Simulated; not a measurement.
## CH$_{2}$ClInSe: single-point calculation

- system: CH$_{2}$ClInSe
- method: UKS BHLYP-d4/ANO-RCC-VTZP

The geometry comes from this level: PBE0-D4/def2-TZVP. Figures and captions count atoms from 1; the log counts them from 0 in places.

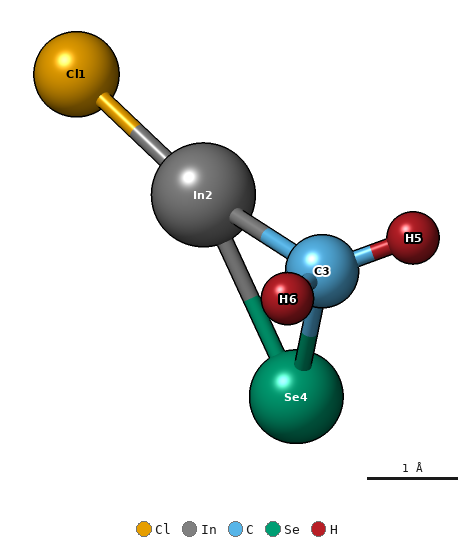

Fig. 1: The structure (ball-and-stick view, seen at a tilt; atoms are numbered from 1 in the order of the input). Sticks mark near contacts. Bond lengths as drawn: Cl–In 2.28 Å, C–H 1.08 Å, C–In 2.10 Å, C–Se 2.05 Å and In–Se 2.49 Å.

### Input file
```yaml
crystal:
  periodic: [false, false, false]
  atoms:
    - {symbol: Cl, position_ang: [0.111366, -3.170680, 1.192614]}
    - {symbol: In, position_ang: [-0.020183, -1.064516, 0.334290]}
    - {symbol: C, position_ang: [0.197476, 0.977695, -0.103721]}
    - {symbol: Se, position_ang: [-1.182778, 0.247535, -1.429967]}
    - {symbol: H, position_ang: [-0.218986, 1.701472, 0.588139]}
    - {symbol: H, position_ang: [1.113104, 1.308484, -0.581365]}
basis:
  gaussian: {orbitals: ANO-RCC-VTZP}
magnetization: {spin_polarized: true, initial_magnetization: 0}
hamiltonian: {xc: {name: BHLYP}, dispersion: d4, pseudopotentials: {relativity: scalar}}
output: {forces: true}
```

Command:
```bash
dft run in.yaml --threads 4 --pin off --events-out ev --progress --plain --max-ram 10444MiB
```

### What the program printed
```
Functional definition: BHLYP
  name "BHLYP"
  cite "Becke, J. Chem. Phys. 98, 1372 (1993) doi:10.1063/1.464304"
  cite "Becke, Phys. Rev. A 38, 3098 (1988) doi:10.1103/PhysRevA.38.3098"
  cite "Lee, Yang & Parr, Phys. Rev. B 37, 785 (1988) doi:10.1103/PhysRevB.37.785"
  parameter a = 0.5
  exchange = (1 - a)*b88_x + a*exact_x
  correlation = lyp_c
1429 factors; integrals over basis functions are off by at most 7.4e-4 eV
mean field evaluation 1: about -239774.8748 eV, gradient 3.2e1 eV
mean field evaluation 2: about -239770.8058 eV, gradient 4.2e1 eV
mean field evaluation 4: about -239779.8796 eV, gradient 1.7e0 eV
mean field evaluation 8: about -239779.9790 eV, gradient 2.2e-1 eV
mean field evaluation 16: about -239779.9792 eV, gradient 4.3e-4 eV
mean field -239779.97918753 eV, -8811.7517064344 hartree, gradient 4.5e-5 eV, S^2 0.000000; 0 other end points of the search recorded, 0 dependent functions left out
the calculation of the forces begins
reference -239779.97938512 eV, -8811.7517136958 hartree; 54, 54 occupied and 149, 149 virtual orbitals, 1429 factors
Total energy: -239780.24659454 eV, -8811.7615334608 hartree
Relativity: scalar
Atom 0 at     0.111366    -3.170680     1.192614 Å, force     0.006805    -0.088244     0.037033 eV/Å
Atom 1 at    -0.020183    -1.064516     0.334290 Å, force     0.017795     0.051595     0.004212 eV/Å
Atom 2 at     0.197476     0.977695    -0.103721 Å, force     0.164739     0.310105     0.084265 eV/Å
Atom 3 at    -1.182778     0.247535    -1.429967 Å, force    -0.019101     0.042166    -0.036899 eV/Å
Atom 4 at    -0.218986     1.701472     0.588139 Å, force     0.158729    -0.229915    -0.257645 eV/Å
Atom 5 at     1.113104     1.308484    -0.581365 Å, force    -0.328966    -0.085708     0.169033 eV/Å
Dipole moment:     0.338630     0.116493     0.346064 e Å
```

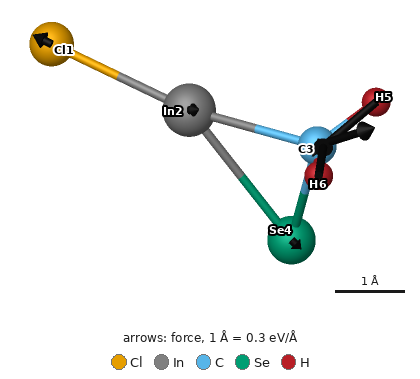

Fig. 2: Forces on the atoms as black arrows (ball-and-stick view, seen at a tilt; atoms are numbered from 1 in the order of the input). The largest act on H5, H6 (0.38 eV/Å); C3 (0.36 eV/Å). The geometry is not a stationary point of this energy.

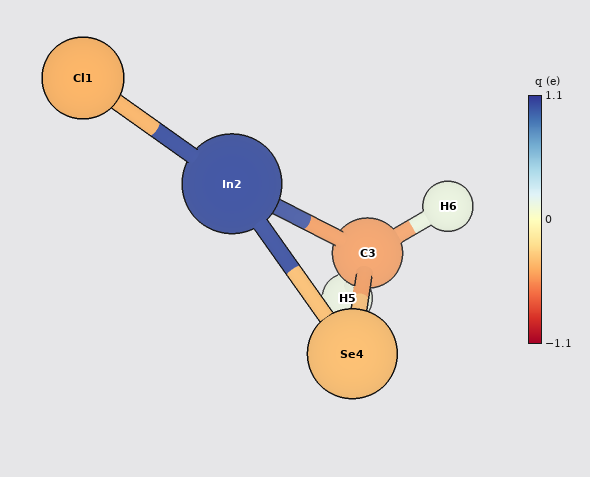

Fig. 3: Mulliken charges, as the colour of each atom (ball-and-stick view, seen at a tilt; atoms are numbered from 1 in the order of the input). By element: Cl −0.40, In +1.01, C −0.51, Se −0.35 and H +0.12 e.

### Summary

- outcome: converged
- total energy: −239780.2466 eV
- mean-field energy: −239779.9794 eV
- dispersion energy: −0.2672 eV
- SCF solution under orbital rotations: stable
- largest force (length of the vector): 0.380 eV/Å
- dipole moment: 2.39 D
- hardware: 4 threads of Arm Neoverse V2, 23 GiB of memory available, shared host
- wall time: 22 s (CPU time 83 s)
- peak memory: 1.1 GiB
